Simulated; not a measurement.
# K2MoO4 (C2/m): H_O, q = −1

One charge state (−1) of a hydrogen on a lattice site in K2MoO4 (C2/m), run in a cell of 56 host atoms with 1 O taken out and 1 H put in.

Calculated with an electronic-structure code; plane-wave PAW DFT, PBEsol; relaxation and single points of a defect supercell at fixed charge in a uniform background.

**1. Set-up**

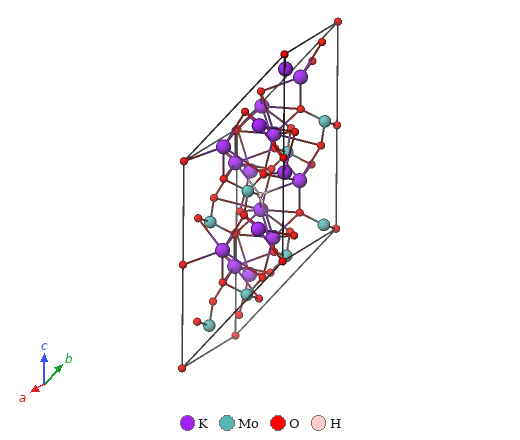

The cell as given, slightly off an axis (potassium purple, molybdenum teal, oxygen red, hydrogen pink). Bonds to atoms that aren't drawn are left out. Some periodic images of atoms are drawn too.

The cell holds 56 atoms: 16 K, 8 Mo, 31 O and 1 H. Cell: a = 9.638 Å, b = 11.282 Å, c = 13.703 Å, α = 44.1°, β = 91.4°, γ = 81.4°. It derives from K2MoO4 (space group C2/m). Nearest the centre at fractional (0.347, 0.728, 0.414): H29 at 0.00 Å, Mo23 at 1.77 Å, K9 at 2.75 Å, K1 at 2.76 Å, O55 at 2.87 Å, K5 at 2.87 Å, O36 at 2.89 Å, O43 at 2.90 Å. The cell carries charge −1.

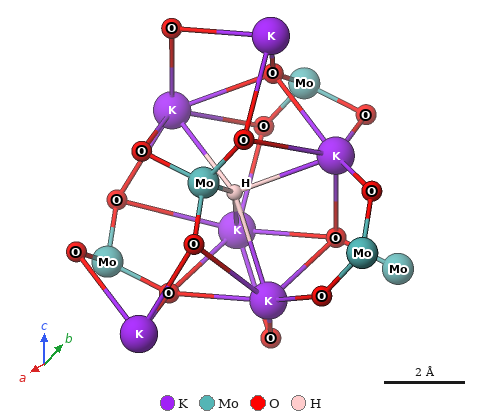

The atoms within 5 Å of the centre.

The host's dielectric constants go in as inputs: (2.71, 2.75, 2.72) for the electrons alone, principal values (5.40, 6.49, 13.84) with the ions, from a response run on this crystal (DFPT, PBEsol) at that run's own cell.

The cell's shortest repeat is 9.6 Å.

Spin is on, and the cell's moment is fixed at 2 μB.

**2. Relaxation, PBEsol**

Each atom starts 0.05 Å or so off its site in a random direction. Forces are taken at one point at (¼, ¼, ¼). The cell holds 1 electron more than the neutral one, with a uniform background that keeps it neutral on the whole. The moment is locked at 2 μB to get this spin state; other moments, where tried, are runs of their own.

File qm1_M2.relax/input.yaml:

```yaml
crystal:
  lattice:
    - [-3.24276049, 6.0559037, 6.76040207]
    - [9.04886798, 0.0, 6.73828767]
    - [12.29162847, 6.0559037, -0.0221144]
  atoms:
    - { symbol: K, position: [0.13761593, 0.62723073, 0.36238407] }
    - { symbol: K, position: [0.13761593, 0.62723073, 0.86238407] }
    - { symbol: K, position: [0.63761593, 0.12723073, 0.36238407] }
    - { symbol: K, position: [0.63761593, 0.12723073, 0.86238407] }
    - { symbol: K, position: [0.36238407, 0.87276927, 0.13761593] }
    - { symbol: K, position: [0.36238407, 0.87276927, 0.63761593] }
    - { symbol: K, position: [0.86238407, 0.37276927, 0.13761593] }
    - { symbol: K, position: [0.86238407, 0.37276927, 0.63761593] }
    - { symbol: K, position: [0.20372179, 0.04731594, 0.29627821] }
    - { symbol: K, position: [0.20372179, 0.04731594, 0.79627821] }
    - { symbol: K, position: [0.70372179, 0.54731594, 0.29627821] }
    - { symbol: K, position: [0.70372179, 0.54731594, 0.79627821] }
    - { symbol: K, position: [0.29627821, 0.45268406, 0.20372179] }
    - { symbol: K, position: [0.29627821, 0.45268406, 0.70372179] }
    - { symbol: K, position: [0.79627821, 0.95268406, 0.20372179] }
    - { symbol: K, position: [0.79627821, 0.95268406, 0.70372179] }
    - { symbol: Mo, position: [0.47504714, 0.29941831, 0.02495286] }
    - { symbol: Mo, position: [0.47504714, 0.29941831, 0.52495286] }
    - { symbol: Mo, position: [0.97504714, 0.79941831, 0.02495286] }
    - { symbol: Mo, position: [0.97504714, 0.79941831, 0.52495286] }
    - { symbol: Mo, position: [0.02495286, 0.20058169, 0.47504714] }
    - { symbol: Mo, position: [0.02495286, 0.20058169, 0.97504714] }
    - { symbol: Mo, position: [0.52495286, 0.70058169, 0.47504714] }
    - { symbol: Mo, position: [0.52495286, 0.70058169, 0.97504714] }
    - { symbol: O, position: [0.41436176, 0.51096924, 0.34694589] }
    - { symbol: O, position: [0.41436176, 0.51096924, 0.84694589] }
    - { symbol: O, position: [0.91436176, 0.01096924, 0.34694589] }
    - { symbol: O, position: [0.91436176, 0.01096924, 0.84694589] }
    - { symbol: H, position: [0.34694589, 0.72772311, 0.41436176] }
    - { symbol: O, position: [0.34694589, 0.72772311, 0.91436176] }
    - { symbol: O, position: [0.84694589, 0.22772311, 0.41436176] }
    - { symbol: O, position: [0.84694589, 0.22772311, 0.91436176] }
    - { symbol: O, position: [0.08563824, 0.98903076, 0.15305411] }
    - { symbol: O, position: [0.08563824, 0.98903076, 0.65305411] }
    - { symbol: O, position: [0.58563824, 0.48903076, 0.15305411] }
    - { symbol: O, position: [0.58563824, 0.48903076, 0.65305411] }
    - { symbol: O, position: [0.15305411, 0.77227689, 0.08563824] }
    - { symbol: O, position: [0.15305411, 0.77227689, 0.58563824] }
    - { symbol: O, position: [0.65305411, 0.27227689, 0.08563824] }
    - { symbol: O, position: [0.65305411, 0.27227689, 0.58563824] }
    - { symbol: O, position: [0.13656592, 0.22467252, 0.36343408] }
    - { symbol: O, position: [0.13656592, 0.22467252, 0.86343408] }
    - { symbol: O, position: [0.63656592, 0.72467252, 0.36343408] }
    - { symbol: O, position: [0.63656592, 0.72467252, 0.86343408] }
    - { symbol: O, position: [0.36343408, 0.27532748, 0.13656592] }
    - { symbol: O, position: [0.36343408, 0.27532748, 0.63656592] }
    - { symbol: O, position: [0.86343408, 0.77532748, 0.13656592] }
    - { symbol: O, position: [0.86343408, 0.77532748, 0.63656592] }
    - { symbol: O, position: [0.47534799, 0.14239928, 0.02465201] }
    - { symbol: O, position: [0.47534799, 0.14239928, 0.52465201] }
    - { symbol: O, position: [0.97534799, 0.64239928, 0.02465201] }
    - { symbol: O, position: [0.97534799, 0.64239928, 0.52465201] }
    - { symbol: O, position: [0.02465201, 0.35760072, 0.47534799] }
    - { symbol: O, position: [0.02465201, 0.35760072, 0.97534799] }
    - { symbol: O, position: [0.52465201, 0.85760072, 0.47534799] }
    - { symbol: O, position: [0.52465201, 0.85760072, 0.97534799] }
  host:
    repeats: [1, 1, 1]
    atoms:
      - { symbol: K, position: [0.13761593, 0.62723073, 0.36238407] }
      - { symbol: K, position: [0.13761593, 0.62723073, 0.86238407] }
      # ... 54 more atoms of the perfect host
total_charge: -1
basis:
  ecutwfc: 420
  xc_grid: 2
hamiltonian:
  xc: pbesol
kpoints:
  mp_grid: { grid: [1, 1, 1], shift: [0.25, 0.25, 0.25] }
magnetization:
  spin_polarized: true
  initial_magnetization: 2
  spin_locking: { lock_magnetization: hard }
scf:
  occupations: { method: fixed }
  max_iter: 60
output:
  forces: true
  charged_corrections:
    epsilon: [2.71, 2.75, 2.72]
    static_epsilon: [[6.43, 0.0, -0.24], [0.0, 13.84, 0.0], [-0.24, 0.0, 5.46]]
    defect_position: [0.346946, 0.727723, 0.414362]
relax:
  f_tol: 0.02
  max_steps: 80
  random_displacement: { amplitude: 0.05, seed: 4034 }
checkpoint:
  write: "../qm1_M2.relax.run"
  compress: false
  write_wavefunctions: true
  write_every: 100000
```

On the command line:

```console
dft run input.yaml --threads 4 --pin off --max-ram 7536MiB --backend cpu --events-out ev --progress --plain --runs-dir out
```

Numbers of over 12 decimals in the logs are rounded to 6 here.

The log of the run:

```text
[... repeated set-up lines and file paths are left out, and long positions are rounded to six places ...]
Engine: dft, aarch64-unknown-linux-gnu
Pseudopotentials: kind: paw
Pseudopotential: K, paw, valence charge 9, recommended cutoff 420 eV (normal), K.paw
Pseudopotential: Mo, paw, valence charge 14, recommended cutoff 420 eV (normal), Mo.paw
Pseudopotential: O, paw, valence charge 6, recommended cutoff 420 eV (normal), O.paw
Pseudopotential: H, paw, valence charge 1, recommended cutoff 420 eV (normal), H.paw
Functional definition: PBEsol
  exchange = pbesol_x
  correlation = pbesol_c
Crystal: 56 atoms, lattice volume = 1005.578 Å³
Basis set: ecut = 420 eV, 19613 PW (Γ), exchange–correlation on 144×160×192 points (8 copies of the dense FFT grid, shifted against one another)
Bands: 279, of which v1, the nominal top of the filled ones, is band 222 counted from 1 (221 counted from 0)
Symmetry: 1 space group operations
k-points: 1
Non-local potential: K, projectors of the file, l = 0: 3, l = 1: 2, l = 2: 2
Non-local potential: Mo, projectors of the file, l = 0: 3, l = 1: 2, l = 2: 2, l = 3: 1
Non-local potential: O, projectors of the file, l = 0: 2, l = 1: 2, l = 2: 1
Non-local potential: H, projectors of the file, l = 0: 2, l = 1: 1
PAW form: soft (Blöchl's): semilocal exchange-correlation on the pseudo side does not see the compensation charge
PAW frozen core: K, regenerated for the run's functional, and the local potential with it (the file was generated under x = pbe(κ = 0.804, μ = 0.219515), c = pbe(β = 0.066725))
PAW frozen core: Mo, regenerated for the run's functional, and the local potential with it (the file was generated under x = pbe(κ = 0.804, μ = 0.219515), c = pbe(β = 0.066725))
PAW frozen core: O, regenerated for the run's functional, and the local potential with it (the file was generated under x = pbe(κ = 0.804, μ = 0.219515), c = pbe(β = 0.066725))
PAW one-centre angular grid: K, 110 points (default); XC on 64 Gauss nodes
PAW one-centre angular grid: Mo, 590 points (default); XC on 64 Gauss nodes
PAW one-centre angular grid: O, 110 points (default); XC on 64 Gauss nodes
PAW one-centre angular grid: H, 110 points (default); XC on 64 Gauss nodes
Initial density: superposition of atomic densities (chi_scale 0.1, normalization cell, long waves kept (reshape's long-wave potential 0.22 eV rms))
Starting moments: Σ|m| = 2 μB on 56 of 56 sites
Initial wavefunctions: pseudopotential atomic-orbital guess
Functional: x = pbesol(κ = 0.804, μ = 0.123457), c = pbesol(β = 0.046)
SCF iter   1: F=—  HF=-80925.781350 eV  |F-HF|=—  |Δ(HF+E_count)|=         —  Δρ=4.98e-2 (↑4.88e-2 ↓4.98e-2)  dr2=2.29e2  dr2_m=1.30e-1  M=2.000 μB ∫|m|=2.029 μB  β_m=0.30  ethr=3.10e-3  ⟨swp⟩=5.0  Hψ=1652  notcnv=0  defer=108
preconditioner: auto → Resta (q_TF=auto, 2.381 Å⁻¹)  ε∞=3.4  [insulator: Δε(μ)=0.173 eV  Ē_g=14.177 eV  n_scr=232 (ndim 8)  ℏωp=21.8 eV  f_vac=0.001  ε∞_Penn≈3.4]
spin=Collinear: Resta preconditioning applied to the charge; magnetization (m = ρ↑ − ρ↓) channel mixes plain (no charge-response kernel on spin).
SCF iter   2: F=—  HF=-80879.231025 eV  |F-HF|=—  |Δ(HF+E_count)|=    4.66e1  Δρ=2.60e-2 (↑2.60e-2 ↓2.57e-2)  dr2=5.18e1  dr2_m=3.51e-1  M=2.000 μB ∫|m|=2.100 μB  β_m=0.40  ethr=3.10e-3  ⟨swp⟩=4.0  Hψ=1059  notcnv=0  defer=109
SCF iter   3: F=—  HF=-80866.554055 eV  |F-HF|=—  |Δ(HF+E_count)|=    1.27e1  Δρ=2.07e-2 (↑2.07e-2 ↓1.07e-2)  dr2=2.00e1  dr2_m=6.30e-1  M=2.000 μB ∫|m|=2.156 μB  β_m=0.41  ethr=3.10e-3  ⟨swp⟩=4.5  Hψ=1256  notcnv=0  defer=105
SCF iter   4: F=—  HF=-80865.957838 eV  |F-HF|=—  |Δ(HF+E_count)|=   5.96e-1  Δρ=1.37e-2 (↑1.37e-2 ↓7.38e-3)  dr2=8.82e0  dr2_m=3.15e-1  M=2.000 μB ∫|m|=2.109 μB  β_m=0.39  ethr=3.10e-3  ⟨swp⟩=3.0  Hψ=780  notcnv=0  defer=107
SCF iter   5: F=—  HF=-80864.906895 eV  |F-HF|=—  |Δ(HF+E_count)|=    1.05e0  Δρ=9.83e-3 (↑9.83e-3 ↓4.21e-3)  dr2=4.30e0  dr2_m=1.89e-1  M=2.000 μB ∫|m|=2.118 μB  β_m=0.57  ethr=1.99e-3  ⟨swp⟩=3.0  Hψ=906  notcnv=0  defer=103
SCF iter   6: F=—  HF=-80864.486585 eV  |F-HF|=—  |Δ(HF+E_count)|=   4.20e-1  Δρ=9.30e-3 (↑9.30e-3 ↓3.17e-3)  dr2=2.47e0  dr2_m=1.70e-1  M=2.000 μB ∫|m|=2.128 μB  β_m=0.50  ethr=9.69e-4  ⟨swp⟩=3.0  Hψ=904  notcnv=0  defer=108
SCF iter   7: F=—  HF=-80864.324639 eV  |F-HF|=—  |Δ(HF+E_count)|=   1.62e-1  Δρ=3.72e-3 (↑3.72e-3 ↓1.85e-3)  dr2=6.67e-1  dr2_m=2.55e-2  M=2.000 μB ∫|m|=2.087 μB  β_m=0.48  ethr=5.57e-4  ⟨swp⟩=5.0  Hψ=734  notcnv=0  defer=103
SCF iter   8: F=—  HF=-80864.353593 eV  |F-HF|=—  |Δ(HF+E_count)|=   2.90e-2  Δρ=7.29e-3 (↑7.29e-3 ↓8.32e-4)  dr2=1.65e0  dr2_m=1.23e-1  M=2.000 μB ∫|m|=2.115 μB  β_m=0.48  ethr=1.50e-4  ⟨swp⟩=4.0  Hψ=644  notcnv=0  defer=109  recentre
SCF iter   9: F=—  HF=-80864.336022 eV  |F-HF|=—  |Δ(HF+E_count)|=   1.76e-2  Δρ=5.12e-3 (↑5.12e-3 ↓7.86e-4)  dr2=6.38e-1  dr2_m=5.89e-2  M=2.000 μB ∫|m|=2.097 μB  β_m=0.47  ethr=1.50e-4  ⟨swp⟩=2.0  Hψ=610  notcnv=0  defer=111
SCF iter  10: F=—  HF=-80864.333577 eV  |F-HF|=—  |Δ(HF+E_count)|=   2.45e-3  Δρ=2.50e-3 (↑2.50e-3 ↓1.00e-3)  dr2=1.75e-1  dr2_m=1.16e-2  M=2.000 μB ∫|m|=2.088 μB  β_m=0.41  ethr=1.44e-4  ⟨swp⟩=2.0  Hψ=548  notcnv=0  defer=105
[...]
relax step   9: F+E_penalty+E_count = -80866.09042111 eV  Δ(F+E_penalty+E_count) = -2.516e-3 eV  max|allowed force component| = 6.389e-2 eV/Å  Δτ_max = 0.0551 Å  (18 SCF iters, dr2 threshold 4.17e-6 eV, accepted)
relax step  10: F+E_penalty+E_count = -80866.09245249 eV  Δ(F+E_penalty+E_count) = -2.031e-3 eV  max|allowed force component| = 4.681e-2 eV/Å  Δτ_max = 0.0223 Å  (11 SCF iters, dr2 threshold 1.73e-6 eV, accepted)
relax step  11: F+E_penalty+E_count = -80866.09310265 eV  Δ(F+E_penalty+E_count) = -6.502e-4 eV  max|allowed force component| = 2.153e-2 eV/Å  Δτ_max = 0.0165 Å  (10 SCF iters, dr2 threshold 9.26e-7 eV, accepted)
relax step  12: F+E_penalty+E_count = -80866.09268473 eV  Δ(F+E_penalty+E_count) = +4.179e-4 eV  max|allowed force component| = 7.321e-2 eV/Å  Δτ_max = 0.0271 Å  (15 SCF iters, rejected (line search))
relax step  13: F+E_penalty+E_count = -80866.09364660 eV  Δ(F+E_penalty+E_count) = -5.439e-4 eV  max|allowed force component| = 1.092e-2 eV/Å  Δτ_max = 0.0130 Å  (17 SCF iters, accepted)
[...]
relax step  14: F+E_penalty+E_count = -80866.09395118 eV  Δ(F+E_penalty+E_count) = -3.046e-4 eV  max|allowed force component| = 1.487e-2 eV/Å  Δτ_max = 0.0203 Å  (14 SCF iters, accepted)
NSCF: frozen V_eff on 1 k-points
the band table was solved once a step of the walk had ended and its energy, with any forces and stress, was formed, with the checks that follow a solve (2301 applications of the Hamiltonian). They found nothing against the state; [...]
SCF converged after 14 iterations
Stability checked in part: among states of this total moment the steps that led to this state did not find it unstable. No probe was made; neither looks for a lower state of another moment (fixed_total_moment; see scf.lower_state_search)
Magnetization: 2.0000 μB (223.0000 up, 221.0000 down)
Absolute magnetization: 2.0935 μB (∫|ρ↑−ρ↓|, with the PAW one-centre terms)
Spin contamination: 0.0049 ħ² per cell (⟨S²⟩ above its minimum at these occupations)
Per-site moments (μB) at R_I (Å): [(0.000505345, 1.101030), (0.000517155, 1.108197), (0.00136224, 1.087786), [... 53 left out ...]
Free energy (F): -80866.093951 eV
Harris-Foulkes:  -80866.093951 eV  (|F-HF|=5.85e-9)
Internal energy: -80866.093951 eV  (E = F + TS)
E sigma→0 (E₀):  -80866.093951 eV
Fermi energy:    7.794254 (↑ 7.794254, ↓ 3.998751) eV
--- Per-component energies (eV) ---
  E_band       = -4212.681556
  E_kinetic    = 12995.984472
  E_local      = -35922.319662  (includes V_loc(G=0)·N_el)
  E_nonlocal   = 2862.427905
  E_hartree    = 12960.005186
  E_xc         = -5855.545696
  E_vxc        = -7344.924332  (∫ρ·V_xc dr)
  E_paw        = -42050.030673  (= ΣΔE_a)
  E_vpaw       = -2723.936303  (= ΣTr[D̂ρ^β])
  E_aug_tail   = 0.074939  (compensation charges beyond the density's cutoff)
  E_ewald      = -25861.184904
  E_core_change = 4.494482  (= ΣΔE_core)
  E_smearing   = -0.000000  (= −TS)
  E_closure    = 0.000000  (closes the sum)
  E_deformation_potential = -13.003321  (in the stress; not in F)
  Σ components = -80866.093951   (vs F -80866.093951, Δ=0.00e0)
--- Forces (eV/Å), atoms counted from 1 ---
  atom   1  K      0.00024624     0.00109763    -0.00121632
  atom   2  K     -0.00165656     0.00083977    -0.00036589
  [... 2 atoms left out ...]
  atom   5  K     -0.00050458    -0.00054691     0.00194029
  [... 3 atoms left out ...]
  atom   9  K     -0.00063800    -0.00174997     0.00131038
  [... 4 atoms left out ...]
  atom  14  K      0.00237555    -0.00045059     0.00013389
  [... 8 atoms left out ...]
  atom  23  Mo     0.01075430    -0.00659940    -0.00365401
  [... 5 atoms left out ...]
  atom  29  H     -0.00324013    -0.00666325    -0.00356503
  [... 3 atoms left out ...]
  atom  33  O      0.00066505    -0.01486781     0.00714555
  [... 2 atoms left out ...]
  atom  36  O      0.00075580     0.00909567    -0.00712214
  [... 6 atoms left out ...]
  atom  43  O     -0.00753100    -0.00014455     0.00757387
  [... 11 atoms left out ...]
  atom  55  O     -0.00309744     0.00350742     0.00156792
  [... 1 atom left out ...]
  max |Σ_I F_I| component: 4.63e-5 eV/Å
--- Charged-cell corrections in eV (Makov–Payne, q = -1.000 e, ε = [[6.430, 0.000, -0.240], [0.000, 13.840, 0.000], [-0.240, 0.000, 5.460]]) ---
  F (periodic)     = -80866.093951  (uncorrected; the corrections below are reported, never added to it)
  E_corr1          = +0.250368  (monopole, q²α_M/2ε̄L, of the cell on which ε is isotropic)
  F Makov-Payne    = -80865.843583  (F + E_corr1; no measured alignment; for a localised charge, not one spread in a band: unchecked)
  no potential alignment in this run, which stands beside a crystal: run the host's input off dft write-host-input, and read the two finished runs by dft place-levels (neither reads a slab, a wire or a sheet, whose cell leaves a vacuum)
--- Band table (eV) ---
  k-point 0 ↑: bands = ["-56.7184", "-56.7153", "-56.7143", "-56.6944", [... 271 left out ...] "11.9295", "11.9371", "11.9776", "12.0456"]
  k-point 0 ↓: bands = ["-56.7049", "-56.6906", "-56.6811", "-56.6575", [... 271 left out ...] "11.9480", "11.9587", "11.9988", "12.0708"]
--- Relaxed structure (14 steps of the walk, 13 accepted, 0 SCFs on fresh bases) ---
  F+E_penalty+E_count = -80866.09395118 eV   max|allowed force component| = 1.487e-2 eV/Å
  atoms:
    - { symbol: K, position: [0.131583, 0.629557, 0.356633] }
    - { symbol: K, position: [0.139266, 0.625629, 0.862287] }
    [... 2 atoms left out ...]
    - { symbol: K, position: [0.377433, 0.868208, 0.142443] }
    [... 3 atoms left out ...]
    - { symbol: K, position: [0.216706, 0.043269, 0.304885] }
    [... 4 atoms left out ...]
    - { symbol: K, position: [0.313438, 0.448206, 0.710070] }
    [... 8 atoms left out ...]
    - { symbol: Mo, position: [0.530413, 0.702975, 0.474411] }
    [... 5 atoms left out ...]
    - { symbol: H, position: [0.355444, 0.745731, 0.400763] }
    [... 3 atoms left out ...]
    - { symbol: O, position: [0.106635, 0.986403, 0.157926] }
    [... 2 atoms left out ...]
    - { symbol: O, position: [0.600274, 0.488409, 0.658342] }
    [... 6 atoms left out ...]
    - { symbol: O, position: [0.616046, 0.732579, 0.342681] }
    [... 11 atoms left out ...]
    - { symbol: O, position: [0.495337, 0.876750, 0.463345] }
    [... 1 atom left out ...]
```

The job ended after 8 min (4 threads of Arm Neoverse V2, shared host; peak memory 3.2 GiB; 31 min of CPU time).

Relaxation path:

```tsv
step	energy less that of the first step (eV)	largest force component (eV/Å)
1	0.0000	4.3423
2	-1.3156	1.8273
3	-1.6442	0.7978
4	-1.7308	0.2406
5	-1.7456	0.1955
6	-1.7547	0.1400
7	-1.7598	0.1494
8	-1.7633	0.0983
9	-1.7658	0.0639
10	-1.7678	0.0468
11	-1.7685	0.0215
12	-1.7681	0.0732
13	-1.7690	0.0109
14	-1.7693	0.0149
```

Relaxation step 12 was tried and not accepted.

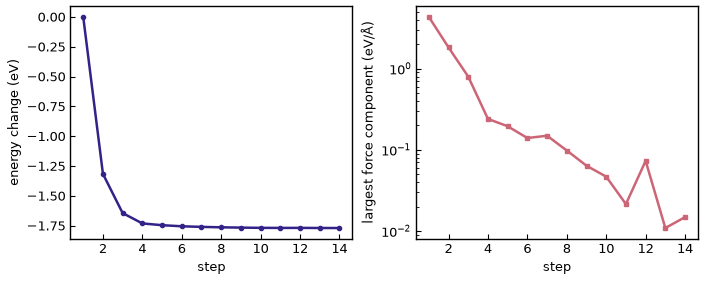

Energy and largest force along the relaxation.

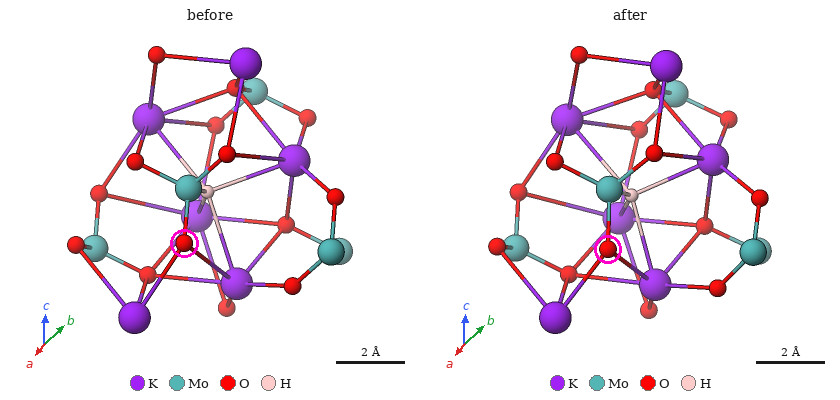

Before and after: the atoms that start within 5 Å of the centre. O43, which moves most, is ringed if it is among them.

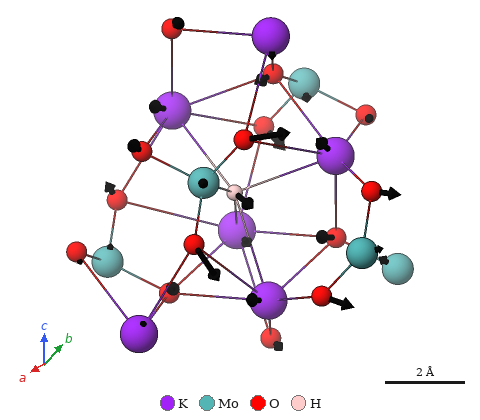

Displacements in the relaxation from the typed sites near the centre, exaggerated, the mean shift taken out; the longest in the cell stands for 0.29 Å.

The atoms that moved most (Å, from the sites as typed, ahead of the random displacement, the mean shift of all atoms taken out):

```tsv
atom	dx	dy	dz	length
O43	-0.115	-0.252	-0.087	0.290
O55	0.123	-0.252	-0.071	0.290
O33	-0.030	0.154	0.122	0.199
O32	0.010	0.154	-0.120	0.195
H29	-0.030	-0.033	0.177	0.183
K14	-0.016	0.140	0.084	0.164
O52	-0.057	-0.147	-0.003	0.158
O49	0.013	-0.146	0.042	0.153
```

The largest force component ends at 0.0149 eV/Å, within the tolerance of 0.02 eV/Å. The energy fell by 1.77 eV, counted from the randomly displaced start.

Neighbours of H29 at the end:

```tsv
atom	distance (Å)
Mo23	1.751
K9	2.649
O55	2.664
O43	2.669
K5	2.753
K1	2.942
O33	2.978
O36	3.044
K14	3.073
```

(Part 1 of 2 ends here.)

[Logs are printed without paths, hosts, clocks, repeated set-up lines and the standing remarks that a program may print on its own settings, such as how far it seeks lower states.]

[Hosts, paths, dates, database ids (printed as entryN), source tags and the programs' standing remarks are cut or masked in the printed files.]

[A defect's name tells the site on which it was built; relaxed atoms can leave that site.]

[For some hosts the program warned that the k-mesh of the response run may be too coarse for force constants and the static dielectric constant; such warnings are not shown here.]
